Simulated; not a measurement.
# ε₂ of SrTiO₃ by PBE, PBEsol and r²SCAN

Tausonite (SrTiO₃), cubic, space group Pm3̄m (No. 221), with a = 3.905 Å. The same cell was run with PBE, PBEsol and r²SCAN on 8 × 8 × 8 k-points with the bands interpolated in between, from independent transitions between the bands. The plot shows ε₂.

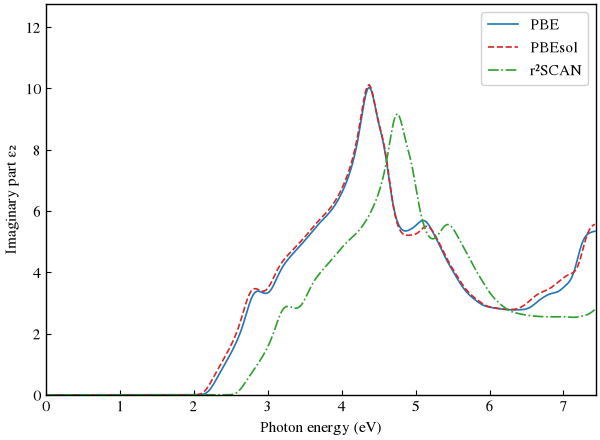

| functional | smallest vertical gap (eV) | ε∞ |
| --- | --- | --- |
| PBE | 2.23 | 6.35 |
| PBEsol | 2.18 | 6.47 |
| r²SCAN | 2.63 | 5.61 |

r²SCAN opens the widest vertical gap, 2.63 eV, 0.45 eV more than PBEsol, and has the lowest ε∞. Moved up by 0.40 eV, the curve of PBEsol stays within 11 % of the tallest peak from that of r²SCAN. The attraction between electron and hole is left out; it would move strength to lower energies. Local fields are left out. With PBE the smallest gap of all, 1.89 eV, is indirect; the weak absorption that sets in there needs phonons and is missing here. All of these functionals as a rule give too small a gap.

Values given without a source come from calculations.

What the underlying runs cost (SCF, optical response and bands, SrTiO3, 5 atoms, k-mesh 6×6×6, dense mesh 8×8×8), all on 4 threads of Arm Neoverse N1, shared host:

| level | cutoff | wall time |
| --- | --- | --- |
| PBEsol | 420 eV | 28 s |
| r2SCAN | 500 eV | 42 s |
| PBE | 420 eV | 28 s |
